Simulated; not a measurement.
**Single-point calculation, with input and output: C$_{2}$H$_{6}$SZn**

System: C$_{2}$H$_{6}$SZn (ZnMe(SMe)).
Method: RKS B3LYP-d4/def2-TZVP.

The geometry comes from this level: PBE-D4/def2-SVP.

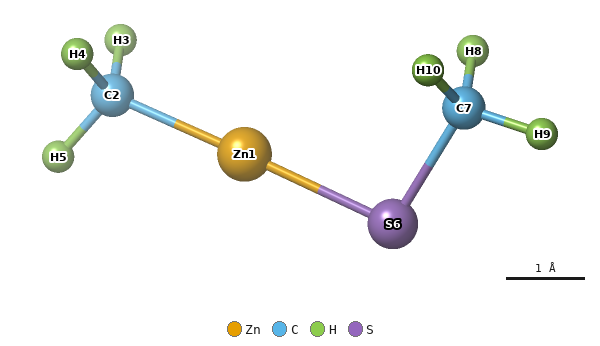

*The structure (ball-and-stick view, seen at a tilt; atoms are numbered from 1 in the order of the input). Sticks mark near contacts.*

### The input
```yaml
crystal:
  periodic: [false, false, false]
  atoms:
    - {symbol: Zn, position_ang: [0.325219, -0.750074, 0.368615]}
    - {symbol: C, position_ang: [0.329604, -0.770334, 2.308818]}
    - {symbol: H, position_ang: [-0.701212, -0.699052, 2.711606]}
    - {symbol: H, position_ang: [0.918633, 0.076598, 2.715927]}
    - {symbol: H, position_ang: [0.779542, -1.711696, 2.686680]}
    - {symbol: S, position_ang: [0.336305, -0.766859, -1.825727]}
    - {symbol: C, position_ang: [-0.385067, 0.897350, -2.163632]}
    - {symbol: H, position_ang: [-1.413637, 1.001394, -1.765529]}
    - {symbol: H, position_ang: [-0.435243, 1.003324, -3.264911]}
    - {symbol: H, position_ang: [0.245858, 1.719359, -1.771856]}
basis:
  gaussian: {orbitals: def2-TZVP}
hamiltonian: {xc: {name: B3LYP}, dispersion: d4}
scf: {omitted_lower_state_checks: [starts]}
```

Launched with:
```bash
dft run in.yaml --threads 4 --pin off --events-out ev --progress --plain --max-ram 3916MiB
```

### Output
```
Functional definition: B3LYP
  name "B3LYP"
  cite "Stephens, Devlin, Chabalowski & Frisch, J. Phys. Chem. 98, 11623 (1994) doi:10.1021/j100096a001"
  cite "Becke, Phys. Rev. A 38, 3098 (1988) doi:10.1103/PhysRevA.38.3098"
  cite "Lee, Yang & Parr, Phys. Rev. B 37, 785 (1988) doi:10.1103/PhysRevB.37.785"
  cite "Vosko, Wilk & Nusair, Can. J. Phys. 58, 1200 (1980) doi:10.1139/p80-159"
  parameter a0 = 0.2
  parameter ax = 0.72
  parameter ac = 0.81
  exchange = (1 - a0 - ax)*slater_x + ax*b88_x + a0*exact_x
  correlation = (1 - ac)*vwn_rpa_c + ac*lyp_c
these checks for a lower state are left out or cut short: starts
1420 factors; their error is unknown
mean field evaluation 1: about -61417.5704 eV, gradient 8.3e1 eV
mean field evaluation 2: about -61399.2725 eV, gradient 1.3e2 eV
mean field evaluation 4: about -61430.9497 eV, gradient 9.2e0 eV
mean field evaluation 8: about -61431.0745 eV, gradient 1.8e-1 eV
mean field evaluation 16: about -61431.1426 eV, gradient 2.0e-4 eV
mean field -61431.14261683 eV, -2257.5528516445 hartree, gradient 3.9e-5 eV, S^2 0.000000; 0 other end points of the search recorded, 0 dependent functions left out
reference -61431.14290464 eV, -2257.5528622213 hartree; 32, 32 occupied and 151, 151 virtual orbitals, 1420 factors
Total energy: -61431.42799904 eV, -2257.5633392474 hartree
Checks for a lower state left out: starts
```

### Summary

| quantity | value |
| --- | --- |
| outcome | converged |
| total energy | −61431.4280 eV |
| mean-field energy | −61431.1429 eV |
| dispersion energy | −0.2851 eV |
| SCF solution under orbital rotations | stable |
| hardware | 4 threads of Arm Neoverse V1, 23 GiB of memory available, shared host |
| wall time | 2.1 s (CPU time 7.7 s) |
| peak memory | 0.39 GiB |
